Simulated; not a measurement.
**CH₇GaSSi: a spread of methods and bases**

Aim: run CH₇GaSSi under a spread of inputs, and see what each costs and gives.

Program: an electronic-structure code, Gaussian basis. Level of theory: the settings change from run to run. These are calculated values, not measurements.

### 1 The relaxed structure

An earlier PBE0-D4 in a triple-zeta def2 set relaxation fixed the geometry.

SMILES `C[SiH](S)[GaH2]`, 11 atoms, charge 0, spin multiplicity 1.

Atoms are counted from 1 here; the program's logs count them from 0.

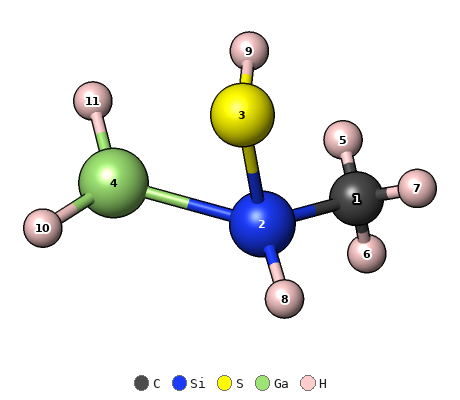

The structure; carbon dark grey, silicon blue, sulfur yellow, gallium green, hydrogen pink; atoms are numbered from 1 in the order of the file.

### 2 B97/x2c-TZVPPall

in.yaml

```yaml
crystal:
  periodic: [false, false, false]
  atoms:
    - {symbol: C, position_ang: [-0.815458, 1.634208, 0.105870]}
    - {symbol: Si, position_ang: [0.367246, 0.340171, -0.542475]}
    - {symbol: S, position_ang: [1.580802, -0.512278, 1.120673]}
    - {symbol: Ga, position_ang: [0.058885, -1.989023, -0.677837]}
    - {symbol: H, position_ang: [-1.529034, 1.193536, 0.804788]}
    - {symbol: H, position_ang: [-1.380395, 2.065458, -0.725053]}
    - {symbol: H, position_ang: [-0.276038, 2.438501, 0.610638]}
    - {symbol: H, position_ang: [1.418805, 0.966605, -1.389492]}
    - {symbol: H, position_ang: [0.530091, -0.667617, 1.944566]}
    - {symbol: H, position_ang: [1.055590, -2.842610, -1.529322]}
    - {symbol: H, position_ang: [-1.010503, -2.626961, 0.277664]}
basis:
  gaussian: {orbitals: x2c-TZVPPall}
hamiltonian: {xc: {name: B97}}
```

Started as:

```
> dft run in.yaml --threads 4 --pin off --events-out ev --progress --plain --max-ram 10444MiB
```

Output:

```text
Functional definition: B97
  name "B97"
  cite "Becke, J. Chem. Phys. 107, 8554 (1997) doi:10.1063/1.475007"
  parameter cx = 0.1943
  parameter cx0 = 0.8094
  parameter cx1 = 0.5073
  parameter cx2 = 0.7481
  parameter css0 = 0.1737
  parameter css1 = 2.3487
  parameter css2 = -2.4868
  parameter cos0 = 0.9454
  parameter cos1 = 0.7471
  parameter cos2 = -4.5961
  exchange = spin_sum(e_x_unif_s*poly(b97_u_x, cx0, cx1, cx2)) + cx*exact_x
  correlation = spin_sum(e_c_pw_same_spin*poly(b97_u_same, css0, css1, css2))
      + integral(e_c_pw_opposite_spin*poly(b97_u_opposite, cos0, cos1, cos2))
1599 factors; their error is unknown
mean field evaluation 1: about -72795.9242 eV, gradient 5.6e1 eV
mean field evaluation 2: about -72791.5125 eV, gradient 6.9e1 eV
mean field evaluation 4: about -72802.3197 eV, gradient 3.8e0 eV
mean field evaluation 8: about -72802.3434 eV, gradient 4.7e-2 eV
mean field evaluation 16: about -72802.5025 eV, gradient 1.5e-4 eV
mean field -72802.50248791 eV, -2675.4426191220 hartree, gradient 4.5e-5 eV, S^2 0.000000; 0 other end points of the search recorded, 0 dependent functions left out
reference -72802.50251824 eV, -2675.4426202366 hartree; 37, 37 occupied and 224, 224 virtual orbitals, 1599 factors
Total energy: -72802.50251824 eV, -2675.4426202366 hartree
Relativity: scalar
```

It took 6.5 s on 4 threads of Arm Neoverse V2, shared host; peak memory 0.69 GiB.

### 3 BHLYP/def2-TZVPP

This run has multiplicity 3, restricted open-shell orbitals, D4 dispersion.

Edit in.yaml of step 2 so:

```diff
@@ -15,3 +15,4 @@
 basis:
-  gaussian: {orbitals: x2c-TZVPPall}
-hamiltonian: {xc: {name: B97}}
+  gaussian: {orbitals: def2-TZVPP}
+magnetization: {spin_polarized: false, initial_magnetization: 2}
+hamiltonian: {xc: {name: BHLYP}, dispersion: d4}
```

Launched as before.

Output:

```text
Functional definition: BHLYP
  name "BHLYP"
  cite "Becke, J. Chem. Phys. 98, 1372 (1993) doi:10.1063/1.464304"
  cite "Becke, Phys. Rev. A 38, 3098 (1988) doi:10.1103/PhysRevA.38.3098"
  cite "Lee, Yang & Parr, Phys. Rev. B 37, 785 (1988) doi:10.1103/PhysRevB.37.785"
  parameter a = 0.5
  exchange = (1 - a)*b88_x + a*exact_x
  correlation = lyp_c
1732 factors; their error is unknown
mean field evaluation 1: about -72233.5006 eV, gradient 4.2e1 eV
mean field evaluation 2: about -72233.2619 eV, gradient 4.1e1 eV
mean field evaluation 4: about -72237.6051 eV, gradient 2.6e0 eV
mean field evaluation 8: about -72237.6292 eV, gradient 1.6e-1 eV
mean field evaluation 16: about -72238.0834 eV, gradient 2.3e-3 eV
mean field evaluation 32: about -72237.9592 eV, gradient 2.1e0 eV
mean field -72238.08341563 eV, -2654.7006007930 hartree, gradient 3.9e-5 eV, S^2 2.000000; 4 other end points of the search recorded, 0 dependent functions left out
reference -72238.08361767 eV, -2654.7006082175 hartree; 38, 36 occupied and 223, 225 virtual orbitals, 1732 factors
Total energy: -72238.50457098 eV, -2654.7160779664 hartree
```

Run time: 8.5 s. Hardware: 4 threads of Arm Neoverse V2, shared host; peak memory 0.85 GiB.

### 4 CAM-B3LYP/def2-TZVPP

This run has charge -1, multiplicity 2, a grid of angular degree 47.

Edit in.yaml of step 3 so:

```diff
@@ -15,4 +15,6 @@
 basis:
-  gaussian: {orbitals: def2-TZVPP}
-magnetization: {spin_polarized: false, initial_magnetization: 2}
-hamiltonian: {xc: {name: BHLYP}, dispersion: d4}
+  gaussian: {orbitals: def2-TZVPP, final_grid: {core_spheres: 20, valence_spheres: 16, degree: 47}}
+total_charge: -1
+magnetization: {spin_polarized: true, initial_magnetization: 1}
+hamiltonian: {xc: {name: CAM-B3LYP}}
+output: {forces: true}
```

Launched as before.

Output (excerpt; [...] marks lines left out):

```text
Functional definition: CAM-B3LYP
  name "CAM-B3LYP"
  cite "Yanai, Tew & Handy, Chem. Phys. Lett. 393, 51 (2004) doi:10.1016/j.cplett.2004.06.011"
  cite "Iikura, Tsuneda, Yanai & Hirao, J. Chem. Phys. 115, 3540 (2001) doi:10.1063/1.1383587"
  cite "Becke, Phys. Rev. A 38, 3098 (1988) doi:10.1103/PhysRevA.38.3098"
  cite "Lee, Yang & Parr, Phys. Rev. B 37, 785 (1988) doi:10.1103/PhysRevB.37.785"
  cite "Vosko, Wilk & Nusair, Can. J. Phys. 58, 1200 (1980) doi:10.1139/p80-159"
[...]
  # Exact exchange under (alpha + beta erf(omega r))/r, Becke's under what is left of 1/r.
[...]
1583 factors; their error is unknown
377 factors; integrals over basis functions are off by at most 1.0e-5 eV
[...]
mean field -72246.13507866 eV, -2654.9964939515 hartree, gradient 3.0e-5 eV, S^2 0.754489; 4 other end points of the search recorded, 0 dependent functions left out
[...]
Atom 1 at     0.367246     0.340171    -0.542475 Å, force    -0.097327    -1.403906    -0.381876 eV/Å
Atom 2 at     1.580802    -0.512278     1.120673 Å, force     1.189424     1.208458     1.815300 eV/Å
Atom 3 at     0.058885    -1.989023    -0.677837 Å, force    -1.301489    -0.392831    -1.472934 eV/Å
Atom 4 at    -1.529034     1.193536     0.804788 Å, force     0.078233     0.003368    -0.060127 eV/Å
Atom 5 at    -1.380395     2.065458    -0.725053 Å, force     0.014410    -0.015322     0.089068 eV/Å
Atom 6 at    -0.276038     2.438501     0.610638 Å, force    -0.096488     0.016109     0.033145 eV/Å
Atom 7 at     1.418805     0.966605    -1.389492 Å, force    -0.019535     0.215278     0.057373 eV/Å
Atom 8 at     0.530091    -0.667617     1.944566 Å, force     0.170051    -0.062670    -0.246480 eV/Å
Atom 9 at     1.055590    -2.842610    -1.529322 Å, force     0.084133     0.014662     0.048168 eV/Å
Atom 10 at    -1.010503    -2.626961     0.277664 Å, force     0.023029     0.007785     0.077807 eV/Å
Dipole moment:    -0.059608     0.846323     0.387882 e Å
```

It took 18 s on 4 threads of Arm Neoverse V2, shared host; peak memory 1.4 GiB.

Largest force 2.484 eV/Å, ⟨S²⟩ 0.754.

### 5 B97M-V/cc-pVDZ

Set apart from the defaults: charge -1, multiplicity 2, restricted open-shell orbitals, atoms shaken by 0.03 Å, density fitting with cc-pVTZ-jkfit.

in.yaml

```yaml
crystal:
  periodic: [false, false, false]
  atoms:
    - {symbol: C, position_ang: [-0.786603, 1.622167, 0.085874]}
    - {symbol: Si, position_ang: [0.373316, 0.317484, -0.592089]}
    - {symbol: S, position_ang: [1.623021, -0.496110, 1.194349]}
    - {symbol: Ga, position_ang: [0.075494, -1.969172, -0.681872]}
    - {symbol: H, position_ang: [-1.501175, 1.200537, 0.784023]}
    - {symbol: H, position_ang: [-1.381263, 2.086316, -0.665596]}
    - {symbol: H, position_ang: [-0.252620, 2.419029, 0.602699]}
    - {symbol: H, position_ang: [1.460149, 0.932678, -1.399690]}
    - {symbol: H, position_ang: [0.524657, -0.696272, 1.927219]}
    - {symbol: H, position_ang: [1.052994, -2.911843, -1.526596]}
    - {symbol: H, position_ang: [-0.951430, -2.596111, 0.309764]}
basis:
  gaussian: {orbitals: cc-pVDZ, fitting: {mean_field: cc-pVTZ-jkfit}}
total_charge: -1
magnetization: {spin_polarized: false, initial_magnetization: 1}
hamiltonian: {xc: {name: B97M-V}}
output: {forces: true}
```

Same command.

Output (excerpt; [...] marks lines left out):

```text
Functional definition: B97M-V
  name "B97M-V"
  cite "Mardirossian & Head-Gordon, J. Chem. Phys. 142, 074111 (2015) doi:10.1063/1.4907719"
  cite "Becke, J. Chem. Phys. 107, 8554 (1997) doi:10.1063/1.475007"
  cite "Vydrov & Van Voorhis, J. Chem. Phys. 133, 244103 (2010) doi:10.1063/1.3521275"
  # Of w^i u^j: cxij and so on, Table III.
[...]
  gx(w, u) = cx00 + cx01*u + cx02*u^2 + (cx10 + cx11*u)*w
  gss(w, u) = css00 + css02*u^2 + css10*w + (css32*w^3 + css42*w^4)*u^2
  gos(w, u) = cos00 + cos01*u + cos03*u^3 + cos10*w + cos32*w^3*u^2
[...]
      + integral(e_c_pw_mod_opposite_spin*gos(b97_w_opposite, b97_u_opposite)) + vv10(b, c)
738 factors; integrals over basis functions are off by at most 4.4e-2 eV
[...]
mean field -72226.58844420 eV, -2654.2781683844 hartree, gradient 3.6e-5 eV, S^2 0.750000; 7 other end points of the search recorded, 0 dependent functions left out
[...]
Atom 1 at     0.373316     0.317484    -0.592089 Å, force    -0.158817    -1.101203    -0.333841 eV/Å
Atom 2 at     1.623021    -0.496110     1.194349 Å, force     1.377408     1.009110     1.212830 eV/Å
Atom 3 at     0.075494    -1.969172    -0.681872 Å, force    -0.675597    -0.539084    -1.468067 eV/Å
Atom 4 at    -1.501175     1.200537     0.784023 Å, force    -0.187770    -0.359892     0.393931 eV/Å
Atom 5 at    -1.381263     2.086316    -0.665596 Å, force    -0.564952     0.486655    -1.038398 eV/Å
Atom 6 at    -0.252620     2.419029     0.602699 Å, force     0.209380     0.224422     0.227923 eV/Å
Atom 7 at     1.460149     0.932678    -1.399690 Å, force     0.248728     0.348892    -0.182053 eV/Å
Atom 8 at     0.524657    -0.696272     1.927219 Å, force    -0.321966    -0.125715     0.154406 eV/Å
Atom 9 at     1.052994    -2.911843    -1.526596 Å, force    -0.054449     0.131024     0.081177 eV/Å
Atom 10 at    -0.951430    -2.596111     0.309764 Å, force    -0.271122    -0.169077     0.306447 eV/Å
Dipole moment:    -0.156028     0.731838     0.353444 e Å
```

Wall time 14 s (4 threads of Arm Neoverse V2, shared host).

Largest force 2.094 eV/Å.

### 6 PBEsol/aug-pcseg-2

Options: atoms shaken by 0.15 Å, D3(BJ) dispersion, high accuracy.

in.yaml

```yaml
crystal:
  periodic: [false, false, false]
  atoms:
    - {symbol: C, position_ang: [-0.835267, 1.861933, 0.075284]}
    - {symbol: Si, position_ang: [0.294345, 0.229108, -0.673717]}
    - {symbol: S, position_ang: [1.703159, -0.567156, 0.903308]}
    - {symbol: Ga, position_ang: [0.103856, -2.179678, -0.701037]}
    - {symbol: H, position_ang: [-1.395517, 0.930522, 0.648030]}
    - {symbol: H, position_ang: [-1.196886, 2.062300, -0.843953]}
    - {symbol: H, position_ang: [-0.273117, 2.315821, 0.571131]}
    - {symbol: H, position_ang: [1.550816, 1.039581, -1.124593]}
    - {symbol: H, position_ang: [0.586137, -0.868073, 2.188857]}
    - {symbol: H, position_ang: [0.896184, -2.889907, -1.517621]}
    - {symbol: H, position_ang: [-1.154496, -2.852476, 0.360459]}
basis:
  gaussian: {orbitals: aug-pcseg-2}
hamiltonian: {xc: {name: PBEsol}, dispersion: d3bj}
accuracy: high
output: {forces: true}
```

Launched as before.

Output (excerpt; [...] marks lines left out):

```text
Functional definition: PBEsol
  name "PBEsol"
  cite "Perdew et al., Phys. Rev. Lett. 100, 136406 (2008) doi:10.1103/PhysRevLett.100.136406"
  cite "Perdew, Burke & Ernzerhof, Phys. Rev. Lett. 77, 3865 (1996) doi:10.1103/PhysRevLett.77.3865"
  parent pbesol
[...]
5507 factors; integrals over basis functions are off by at most 4.1e-9 eV
[...]
mean field -72146.53392651 eV, -2651.3362191220 hartree, gradient 7.3e-8 eV, S^2 0.000000; 0 other end points of the search recorded, 0 dependent functions left out
[...]
reference -72146.53393542 eV, -2651.3362194497 hartree; 37, 37 occupied and 329, 329 virtual orbitals, 5507 factors
Total energy: -72146.66086739 eV, -2651.3408841136 hartree
Atom 0 at    -0.835267     1.861933     0.075284 Å, force    -7.346924   -13.591962    -4.308933 eV/Å
Atom 1 at     0.294345     0.229108    -0.673717 Å, force     0.733975     2.013416     0.813155 eV/Å
Atom 2 at     1.703159    -0.567156     0.903308 Å, force    -2.810321    -0.952932     2.673018 eV/Å
Atom 3 at     0.103856    -2.179678    -0.701037 Å, force    -3.972810     2.471928     4.092634 eV/Å
Atom 4 at    -1.395517     0.930522     0.648030 Å, force     0.384445     2.864778    -0.901823 eV/Å
Atom 5 at    -1.196886     2.062300    -0.843953 Å, force    -1.815969     1.491007    -2.827923 eV/Å
Atom 6 at    -0.273117     2.315821     0.571131 Å, force     8.710657     7.635096     7.699257 eV/Å
Atom 7 at     1.550816     1.039581    -1.124593 Å, force    -0.486717    -0.712019    -0.549676 eV/Å
Atom 8 at     0.586137    -0.868073     2.188857 Å, force     2.282294     0.524255    -2.683394 eV/Å
Atom 9 at     0.896184    -2.889907    -1.517621 Å, force     2.960522    -2.596807    -2.955298 eV/Å
Atom 10 at    -1.154496    -2.852476     0.360459 Å, force     1.360849     0.853239    -1.051017 eV/Å
Dipole moment:    -0.123272     0.060609    -0.065207 e Å
```

Wall time 39 s (4 threads of Arm Neoverse V2, shared host); peak memory 4.3 GiB.

Largest force 16.040 eV/Å, dipole 0.73 D.

[end of part 1 of 2]
